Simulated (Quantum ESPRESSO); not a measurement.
## Cd K-edge XANES of CdAg (Pm-3m)

What does one-electron theory with a core hole give for the Cd K edge of CdAg (Pm-3m)?

Program: Quantum ESPRESSO 7.5. Level of theory: X-ray absorption near-edge structure, plane-wave PAW PBEsol, one-electron final states by a Lanczos continued fraction. Results are calculated unless marked as measured.

### 1. Set-up

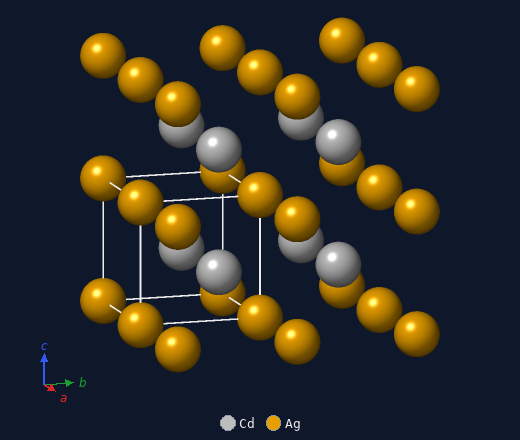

The starting structure, seen slightly off an axis (cadmium light grey, silver orange). 2×2×2 cells are drawn. Some periodic images of atoms are drawn too.

### 2. The field without a hole

A plain self-consistent run shows whether there is a gap, which decides the set-up of the core-hole run.

The PAW data sets are made with ld1.x, with reconstruction data.

scf.in

```
&control
   calculation='scf', prefix='x', pseudo_dir='../pp', outdir='tmp', tprnfor=.true.
/
&system
   ibrav=0, nat=2, ntyp=2, nbnd=16
   ecutwfc=45, ecutrho=560
   occupations='smearing', smearing='mv', degauss=0.015
/
&electrons
   conv_thr=2.0e-08, electron_maxstep=120
   mixing_beta=0.5
/
ATOMIC_SPECIES
Cd3 1.0 Cd.pbesol-n-kjpaw.UPF
Ag 1.0 Ag.pbesol-n-kjpaw.UPF
CELL_PARAMETERS angstrom
  3.33000000 0.00000000 0.00000000
  0.00000000 3.33000000 0.00000000
  0.00000000 0.00000000 3.33000000
ATOMIC_POSITIONS crystal
Cd3  0.50000000 0.50000000 0.50000000
Ag   0.00000000 0.00000000 0.00000000
K_POINTS automatic
8 8 8 0 0 0
```

The run is started by

```console
$ OMP_NUM_THREADS=1 mpirun --oversubscribe --bind-to none -np 4 pw.x -nk 4 -in scf.in > scf.out
```

Log:

```text
     [... banner and references ...]
using ibrav=0 with symmetry is DISCOURAGED, use correct ibrav instead

     G-vector sticks info
     --------------------

     Using Slab Decomposition

     bravais-lattice index     =            0
     lattice parameter (alat)  =       6.2928  a.u.
     unit-cell volume          =     249.1892 (a.u.)^3
     number of atoms/cell      =            2
     number of atomic types    =            2
     number of electrons       =        23.00
     number of Kohn-Sham states=           16
     kinetic-energy cutoff     =      45.0000  Ry
     charge density cutoff     =     560.0000  Ry
     scf convergence threshold =      2.0E-08
     mixing beta               =       0.5000
     number of iterations used =            8  plain     mixing
     Exchange-correlation= SLA  PW   PSX  PSC
                           (   1   4  10   8   0   0   0)

     celldm(1)=   6.292788  celldm(2)=   0.000000  celldm(3)=   0.000000
     celldm(4)=   0.000000  celldm(5)=   0.000000  celldm(6)=   0.000000

     crystal axes: (cart. coord. in units of alat)
               a(1) = (   1.000000   0.000000   0.000000 )
               a(2) = (   0.000000   1.000000   0.000000 )
               a(3) = (   0.000000   0.000000   1.000000 )

     reciprocal axes: (cart. coord. in units 2 pi/alat)
               b(1) = (  1.000000  0.000000  0.000000 )
               b(2) = (  0.000000  1.000000  0.000000 )
               b(3) = (  0.000000  0.000000  1.000000 )

     PseudoPot. #1 for Cd:     Pseudo is Projector augmented-wave + core cor, Zval = 12.0

     PseudoPot. #2 for Ag:     Pseudo is Projector augmented-wave + core cor, Zval = 11.0

     atomic species   valence    mass     pseudopotential
     Cd3              12.00     1.00000     Cd( 1.00)
     Ag               11.00     1.00000     Ag( 1.00)

     48 Sym. Ops., with inversion, found

   Cartesian axes

     site n.     atom                  positions (alat units)
         1        Cd3    tau(   1) = (   0.5000000   0.5000000   0.5000000  )
         2        Ag     tau(   2) = (   0.0000000   0.0000000   0.0000000  )

     number of k points=    35  Marzari-Vanderbilt smearing, width (Ry)=  0.0150
                       cart. coord. in units 2pi/alat
        k(    1) = (   0.0000000   0.0000000   0.0000000), wk =   0.0039062
        k(    2) = (   0.0000000   0.0000000   0.1250000), wk =   0.0234375
        k(    3) = (   0.0000000   0.0000000   0.2500000), wk =   0.0234375
        k(    4) = (   0.0000000   0.0000000   0.3750000), wk =   0.0234375
        k(    5) = (   0.0000000   0.0000000  -0.5000000), wk =   0.0117188
[...]
k(   33) = (   0.3750000   0.3750000  -0.5000000), wk =   0.0468750
        k(   34) = (   0.3750000  -0.5000000  -0.5000000), wk =   0.0234375
        k(   35) = (  -0.5000000  -0.5000000  -0.5000000), wk =   0.0039062

     Dense  grid:    55707 G-vectors     FFT dimensions: (  48,  48,  48)

     Smooth grid:    10131 G-vectors     FFT dimensions: (  27,  27,  27)

     Initial potential from superposition of free atoms

     starting charge      22.9952, renormalised to      23.0000
     Starting wfcs are   18 randomized atomic wfcs
     Checking if some PAW data can be deallocated...

     per-process dynamical memory:    38.7 Mb

     Self-consistent Calculation

     iteration #  1     ecut=    45.00 Ry     beta= 0.50
     Davidson diagonalization with overlap
     ethr =  1.00E-02,  avg # of iterations =  5.0

     Threshold (ethr) on eigenvalues was too large:
     Diagonalizing with lowered threshold

     Davidson diagonalization with overlap
     ethr =  7.06E-05,  avg # of iterations =  7.6

     total energy              =    -726.83374521 Ry
     estimated scf accuracy    <       0.02065234 Ry

     iteration #  2     ecut=    45.00 Ry     beta= 0.50
     Davidson diagonalization with overlap
[...]
iteration #  5     ecut=    45.00 Ry     beta= 0.50
     Davidson diagonalization with overlap
     ethr =  2.43E-07,  avg # of iterations =  2.7

     total energy              =    -726.84172237 Ry
     estimated scf accuracy    <       0.00000825 Ry

     iteration #  6     ecut=    45.00 Ry     beta= 0.50
     Davidson diagonalization with overlap
     ethr =  3.59E-08,  avg # of iterations =  2.3

     total energy              =    -726.84172526 Ry
     estimated scf accuracy    <       0.00000089 Ry

     iteration #  7     ecut=    45.00 Ry     beta= 0.50
     Davidson diagonalization with overlap
     ethr =  3.85E-09,  avg # of iterations =  3.4

     total energy              =    -726.84172500 Ry
     estimated scf accuracy    <       0.00000087 Ry

     iteration #  8     ecut=    45.00 Ry     beta= 0.50
     Davidson diagonalization with overlap
     ethr =  3.79E-09,  avg # of iterations =  2.3

     End of self-consistent calculation

          k = 0.0000 0.0000 0.0000 (  1309 PWs)   bands (ev):

     3.4339   3.4339   3.9349   4.1529   4.1529   4.1529   7.6371   7.6371
     8.5279   8.5279   8.5279  17.8268  17.8268  17.8268  22.3611  23.5873

          k = 0.0000 0.0000 0.1250 (  1281 PWs)   bands (ev):

     3.4674   3.5123   4.1341   4.1341   4.1720   4.1788   7.6032   7.6890
     8.4173   8.4173   8.5037  16.1562  18.2494  18.2494  22.8070  23.6462

          k = 0.0000 0.0000 0.2500 (  1285 PWs)   bands (ev):

     3.5495   3.6877   4.0880   4.0880   4.2178   4.9072   7.5182   7.8211
[...]
k = 0.0000 0.0000 0.3750 (  1250 PWs)   bands (ev):

[...]
k = 0.0000 0.0000-0.5000 (  1238 PWs)   bands (ev):

[...]
k = 0.0000 0.1250 0.1250 (  1285 PWs)   bands (ev):

[...]
k = 0.0000 0.1250-0.5000 (  1264 PWs)   bands (ev):

[...]
k = 0.0000 0.2500-0.5000 (  1260 PWs)   bands (ev):

[...]
k = 0.0000 0.3750-0.5000 (  1266 PWs)   bands (ev):

[...]
k = 0.0000-0.5000-0.5000 (  1260 PWs)   bands (ev):

[...]
k = 0.1250 0.1250-0.5000 (  1272 PWs)   bands (ev):

[...]
k = 0.1250 0.2500-0.5000 (  1268 PWs)   bands (ev):

[...]
k = 0.1250 0.3750-0.5000 (  1262 PWs)   bands (ev):

[...]
k = 0.1250-0.5000-0.5000 (  1268 PWs)   bands (ev):

[...]
k = 0.2500 0.2500 0.3750 (  1266 PWs)   bands (ev):

[...]
k = 0.2500 0.2500-0.5000 (  1262 PWs)   bands (ev):

[...]
k = 0.2500 0.3750 0.3750 (  1273 PWs)   bands (ev):

[...]
k = 0.2500 0.3750-0.5000 (  1266 PWs)   bands (ev):

[...]
k = 0.2500-0.5000-0.5000 (  1272 PWs)   bands (ev):

[...]
k = 0.3750 0.3750 0.3750 (  1268 PWs)   bands (ev):

[...]
k = 0.3750 0.3750-0.5000 (  1288 PWs)   bands (ev):

[...]
k = 0.3750-0.5000-0.5000 (  1276 PWs)   bands (ev):

[...]
8.6553   8.7984  14.8165  15.0161  15.0161  15.7650  18.0939  18.9859

          k =-0.5000-0.5000-0.5000 (  1328 PWs)   bands (ev):

     3.6609   3.6609   3.6609   4.5621   4.5621   7.0343   7.0343   7.0343
     8.8018   8.8018  15.2003  16.9388  17.0858  17.0860  17.0860  17.1675

     the Fermi energy is    12.5199 ev

!    total energy              =    -726.84172525 Ry
     total all-electron energy =    -21811.442828 Ry
     estimated scf accuracy    <       0.00000002 Ry
     smearing contrib. (-TS)   =       0.00051501 Ry
     internal energy E=F+TS    =    -726.84224026 Ry

     The total energy is F=E-TS. E is the sum of the following terms:
     one-electron contribution =     -10.12746231 Ry
     hartree contribution      =      34.28843382 Ry
     xc contribution           =     -44.82731291 Ry
     ewald contribution        =    -153.12686983 Ry
     one-center paw contrib.   =    -553.04902903 Ry

     convergence has been achieved in   8 iterations

     Forces acting on atoms (cartesian axes, Ry/au):

     atom    1 type  1   force =     0.00000000    0.00000000    0.00000000
     atom    2 type  2   force =     0.00000000    0.00000000    0.00000000

     Total force =     0.000000     Total SCF correction =     0.000000

     XML data file, charge density, pseudopotentials, collected wavefunctions

=------------------------------------------------------------------------------=
   JOB DONE.
=------------------------------------------------------------------------------=
```

Run time: 5.5 s. Hardware: 4 MPI ranks of Intel Xeon 6975P-C (Granite Rapids), shared host; peak memory 0.11 GiB; 21 s of CPU time.

Absorbing atoms carry a label of their own (element plus a letter or digit), as the spectrum program needs them as separate species.

On this mesh the highest filled and lowest empty levels lie 0.37 eV apart, but the smearing tails reach them, so the set-up went on as for a metal, with the excited electron kept in a neutral cell.

### 3. Spectrum without a core hole, Cd atom 1

Without a hole the spectrum is the empty density of states of the right symmetry on the absorber, weighted by matrix elements. It needs only the small cell and serves as the baseline.

The absorber has 8 Ag at 2.88 Å and 6 Cd at 3.33 Å (cube and octahedron, as in bcc, site symmetry m-3m).

xspectra.in

```
&input_xspectra
   calculation='xanes_dipole', edge='K'
   prefix='x', outdir='tmp', xiabs=1, xe0=12.5199
   xonly_plot=.false., x_save_file='xanes.sav'
   xniter=3000, xcheck_conv=20, xerror=0.005
   xcoordcrys=.false., xepsilon(1)=1, xepsilon(2)=0, xepsilon(3)=0
/
&plot
   xnepoint=501, xemin=-10, xemax=70, terminator=.true., cut_occ_states=.true.
   xgamma=0.4
/
&pseudos
   filecore='../Cd.wfc'
/
&cut_occ
   cut_desmooth=0.1, cut_stepl=0.05, cut_stepu=0.05, cut_ierror=1e-5
/
7 7 7 0 0 0
```

The run is started by

```console
$ OMP_NUM_THREADS=1 mpirun --oversubscribe --bind-to none -np 4 xspectra.x -nk 4 -in xspectra.in > xspectra.out
```

Log:

```text
     [... banner and references ...]
Reading input_file

     calculation: xanes_dipole

     xepsilon  [cartesian coordinates]:   1.000000   0.000000   0.000000

     xonly_plot: FALSE
        => complete calculation: Lanczos + spectrum plot

     filecore (core-wavefunction file): ../Cd.wfc

     main plot parameters:
        cut_occ_states: TRUE
        gamma_mode:  constant
        -> using xgamma [eV]:  0.40
        xemin [eV]: -10.00
        xemax [eV]:  70.00
        xnepoint:  501
        xe0 [eV]:  12.519900 (energy zero read in input file)

[...]
x_save_file name:
     ->  xanes.sav
     x_save_file version:  2

     ... End STEP 1 ...

     ... Begin STEP 2 ...

     The spectrum is calculated using the following parameters:
        xe0 [eV]:   12.5199
        the occupied states are elimintate from the spectrum
        xemin [eV]: -10.00
        xemax [eV]:  70.00
        xnepoint:  501
        constant broadening parameter [eV]:    0.400
        Core level energy [eV]: -0.2671E+05
         (from electron binding energy of neutral atoms in X-ray data booklet)

     Cross-section successfully written in xanes.dat

     ... End STEP 2 ...

                                END JOB XSpectra
```

Elapsed: 11 s, on 4 MPI ranks; peak memory 0.1 GiB; 42 s of CPU time.

The core hole lives too briefly for so narrow a line (tabulated full width 7.3 eV). The run keeps xgamma small, and the tables are broadened afterwards: Lorentzian half width 3.64 eV (not a setting of the program: the run's 0.4 eV curve was folded afterwards with a further Lorentzian).

The Cd K spectrum, Cd atom 1, no core hole (energy from the energy zero of the input (xe0, at the border of filled and empty states); intensity scaled to a mean of 1 over the first 20 eV; folded afterwards to Lorentzian half width 3.64 eV; the points at xe0, where the cut of filled states can leave a spike, are interpolated):

```csv
E (eV),intensity
-2.0,0.30
-0.5,0.40
1.0,0.52
2.5,0.65
4.0,0.79
5.5,0.93
7.0,1.04
8.5,1.12
10.0,1.17
11.5,1.20
13.0,1.21
14.5,1.17
16.0,1.11
17.5,1.09
19.0,1.09
20.5,1.10
22.0,1.12
23.5,1.15
25.0,1.19
26.5,1.22
28.0,1.23
29.5,1.22
31.0,1.20
```

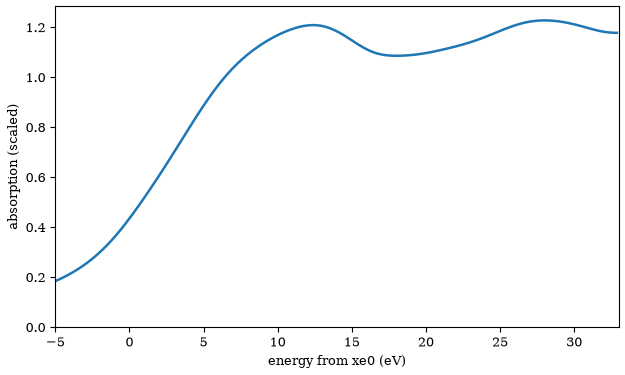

The Cd K edge, Cd atom 1, no core hole: main maxima at 12.4 and 28.1 eV.

Main maxima below 30 eV (height): 12.4 eV (1.21) and 28.1 eV (1.23). A K edge sees empty p states on the absorber.

### 4. Reference energy of the supercell

The photon energy needs a difference of total energies, so the cell and mesh of the coming hole run are first run without a hole.

scf.in

```
&control
   calculation='scf', prefix='x', pseudo_dir='../pp', outdir='tmp', tprnfor=.true.
/
&system
   ibrav=0, nat=8, ntyp=2, nbnd=57
   ecutwfc=45, ecutrho=560
   occupations='smearing', smearing='mv', degauss=0.015
/
&electrons
   conv_thr=8.0e-08, electron_maxstep=120
   mixing_beta=0.5
/
ATOMIC_SPECIES
Cd 1.0 Cd.pbesol-n-kjpaw.UPF
Ag 1.0 Ag.pbesol-n-kjpaw.UPF
CELL_PARAMETERS angstrom
  3.33000000 3.33000000 3.33000000
  -3.33000000 3.33000000 -3.33000000
  -3.33000000 3.33000000 3.33000000
ATOMIC_POSITIONS crystal
Cd   0.50000000 0.00000000 0.00000000
Cd   0.00000000 0.50000000 0.00000000
Cd   0.50000000 0.50000000 0.50000000
Cd   0.00000000 0.00000000 0.50000000
Ag   0.00000000 0.00000000 0.00000000
Ag   0.50000000 0.50000000 0.00000000
Ag   0.00000000 0.50000000 0.50000000
Ag   0.50000000 0.00000000 0.50000000
K_POINTS automatic
6 6 6 0 0 0
```

The run is started by

```console
$ OMP_NUM_THREADS=1 mpirun --oversubscribe --bind-to none -np 4 pw.x -nk 4 -in scf.in > scf.out
```

Log:

```text
     [... banner and references ...]
[banner, memory and clock lines left out]
Found identity + (  0.5000 -0.5000 -0.0000) symmetry
     This is a supercell, fractional translations are disabled
     using ibrav=0 with symmetry is DISCOURAGED, use correct ibrav instead

     G-vector sticks info

     bravais-lattice index     =            0
     lattice parameter (alat)  =      10.8994  a.u.
     unit-cell volume          =     996.7570 (a.u.)^3
[...]
atom    1 type  1   force =     0.00000000   -0.00000000   -0.00000000
     atom    2 type  1   force =     0.00000000   -0.00000000    0.00000000
     atom    3 type  1   force =    -0.00000000    0.00000000    0.00000000
[...]
atom    7 type  2   force =    -0.00000000   -0.00000000    0.00000000
     atom    8 type  2   force =     0.00000000   -0.00000000    0.00000000

     Total force =     0.000000     Total SCF correction =     0.000000

     XML data file, charge density, pseudopotentials, collected wavefunctions
[key lines of the parts left out:]
!    total energy              =   -2907.35715115 Ry
the Fermi energy is    12.7856 ev
convergence has been achieved in  11 iterations
```

The job ended after 36 s (4 MPI ranks; peak memory 0.35 GiB).

Reference energy: -1187039.058 eV with the cores included.

### 5. The atom with a core hole

The final state has one core electron fewer, so a PAW data set is made for an atom with that hole.

Cd.pbesol-n-kjpaw-1sch.ld1.in

```
&input
   title='Cd', zed=48., rel=1, iswitch=3, dft='PBESOL',
   config='1s1 2s2 2p6 3s2 3p6 3d10 4s2 4p6 5s2 5p1 4d10'
/
&inputp
   file_pseudopw='Cd.pbesol-n-kjpaw-1sch.UPF', author='',
   lpaw=.true.,
   pseudotype=3,
   lloc=-1,
   rcloc=2.4,
   which_augfun='PSQ',
   rmatch_augfun_nc=.true.,
   nlcc=.true.,
   new_core_ps=.true.,
   rcore=1.8,
   tm=.true.,
   zval=13,
   lgipaw_reconstruction=.true., use_paw_as_gipaw=.true.
/
6
5S  1  0  2.00  0.00  1.60  2.30  0.0
5S  1  0  0.00  6.00  1.60  2.30  0.0
5P  2  1  1.00  0.00  1.60  2.30  0.0
5P  2  1  0.00  8.00  1.60  2.30  0.0
4D  3  2  10.00  0.00  0.75  1.80  0.0
4D  3  2  0.00  4.30  0.75  1.80  0.0
```

The run is started by

```console
$ ld1.x < Cd.pbesol-n-kjpaw-1sch.ld1.in > Cd.pbesol-n-kjpaw-1sch.ld1.out
```

Log:

```text
     [... banner and references ...]
PAW data will be used for GIPAW calculation
     --------------------------- All-electron run ----------------------------

     Cd
     scalar relativistic calculation

     atomic number is 48.00
     dft =PBESOL   lsd =0 sic =0 latt =0  beta=0.20 tr2=1.0E-14
     Exchange-correlation= PBESOL
                           (   1   4  10   8   0   0   0)
     mesh =1239 r(mesh) =  99.86297 a.u. xmin = -7.00 dx = 0.01250
     1 Ry =  13.60569312 eV, c = 137.03599908

     n l     nl                  e(Ry)          e(Ha)          e(eV)
     1 0     1S 1( 1.00)     -1994.5767      -997.2883    -27137.5982
     2 0     2S 1( 2.00)      -301.2817      -150.6409     -4099.1470
     2 1     2P 1( 6.00)      -273.5199      -136.7600     -3721.4284
[...]
3 2     3D 1(10.00)       -31.8906       -15.9453      -433.8936
[...]
4 2     4D 1(10.00)        -1.3809        -0.6904       -18.7879

     final scf error:  5.6E-15 reached in  33 iterations

     Etot =   -9213.536138 Ry,   -4606.768069 Ha, -125356.545265 eV

     Ekin =    9524.638419 Ry,    4762.319209 Ha,  129589.307433 eV
     Encl =  -22740.894982 Ry,  -11370.447491 Ha, -309405.638466 eV
     Eh   =    4275.766962 Ry,    2137.883481 Ha,   58174.773149 eV
     Exc  =    -273.046536 Ry,    -136.523268 Ha,   -3714.987382 eV

     normalization and overlap integrals

     s(1S/1S) =  1.000000  <r> =   0.0302  <r2> =    0.0012  r(max) =   0.0196
     s(1S/2S) = -0.012333
     s(1S/3S) = -0.005141
     s(1S/4S) = -0.002265
[...]
s(2S/2S) =  1.000000  <r> =   0.1297  <r2> =    0.0198  r(max) =   0.1098
[...]
s(2P/2P) =  1.000000  <r> =   0.1125  <r2> =    0.0154  r(max) =   0.0877
[...]
Encl =  -22740.894982 Ry,  -11370.447491 Ha, -309405.638466 eV
     Eh   =    4275.766962 Ry,    2137.883481 Ha,   58174.773149 eV
     Exc  =    -273.046536 Ry,    -136.523268 Ha,   -3714.987382 eV

     normalization and overlap integrals

[...]
s(3S/5S) = -0.000260
[...]
s(3P/5P) = -0.000158
     s(3D/3D) =  1.000000  <r> =   0.3242  <r2> =    0.1249  r(max) =   0.2570
     s(3D/4D) = -0.000477
     s(4S/4S) =  1.000000  <r> =   0.8538  <r2> =    0.8257  r(max) =   0.7721
     s(4S/5S) = -0.000159
     s(4P/4P) =  1.000000  <r> =   0.9229  <r2> =    0.9752  r(max) =   0.8116
     s(4P/5P) = -0.000095
     s(5S/5S) =  1.000000  <r> =   2.6258  <r2> =    7.9232  r(max) =   2.1789
     s(5P/5P) =  1.000000  <r> =   3.6948  <r2> =   16.1879  r(max) =   2.8329
     s(4D/4D) =  1.000000  <r> =   1.1813  <r2> =    1.6787  r(max) =   0.9313

     ------------------------ End of All-electron run ------------------------

     ---------------------- Testing the pseudopotential ----------------------

     Cd
     scalar relativistic calculation

     atomic number is 48.00   valence charge is 13.00
     dft = SLA  PW   PSX  PSC   lsd =0 sic =0 latt =0  beta=0.20 tr2=1.0E-14
     mesh =1239 r(mesh) =  99.86297 xmin = -7.00 dx = 0.01250

     n l     nl             e AE (Ry)        e PS (Ry)    De AE-PS (Ry)
     1 0     5S   1( 2.00)       -0.59745       -0.59745        0.00000
     2 1     5P   1( 1.00)       -0.18697       -0.18697        0.00000
     3 2     4D   1(10.00)       -1.38088       -1.38088        0.00000

     eps = 5.7E-16  iter =  3

     Etot =   -9213.536138 Ry,   -4606.768069 Ha, -125356.545265 eV
     Etotps =  -364.782149 Ry,    -182.391075 Ha,   -4963.113980 eV

     Ekin =     221.491243 Ry,     110.745622 Ha,    3013.541883 eV
     Encl =    -416.518850 Ry,    -208.259425 Ha,   -5667.027654 eV
     Ehrt =     103.291992 Ry,      51.645996 Ha,    1405.359152 eV
     Ecxc =    -273.046535 Ry,    -136.523267 Ha,   -3714.987361 eV
     (Ecc =      -4.929736 Ry,      -2.464868 Ha,     -67.072471 eV)

     ---------------------- End of pseudopotential test ----------------------
```

The job ended after 0.99 s (1 MPI rank; peak memory 0.12 GiB).

Removing the core electron and adding it to the valence shell costs the free atom 26805.1 eV.

(Continued in part 2 of 3.)

[Banner, clock and machine lines of the logs are left out without a mark of their own.]

[Logs are printed without paths, hosts, clocks, repeated set-up lines and the standing remarks that a program may print on its own settings, such as how far it seeks lower states.]

[Hosts, paths, dates, database ids (printed as entryN), source tags and the programs' standing remarks are cut or masked in the printed files.]

[Lists of maxima count a maximum above −3 eV only where it reaches 4 % of the highest in the window and stands out from its surroundings by 2 % of it (1.5 % where it reaches 55 %); shoulders and weaker maxima are passed over, and of the rest the first, up to two pre-edge ones and the few strongest are named.]
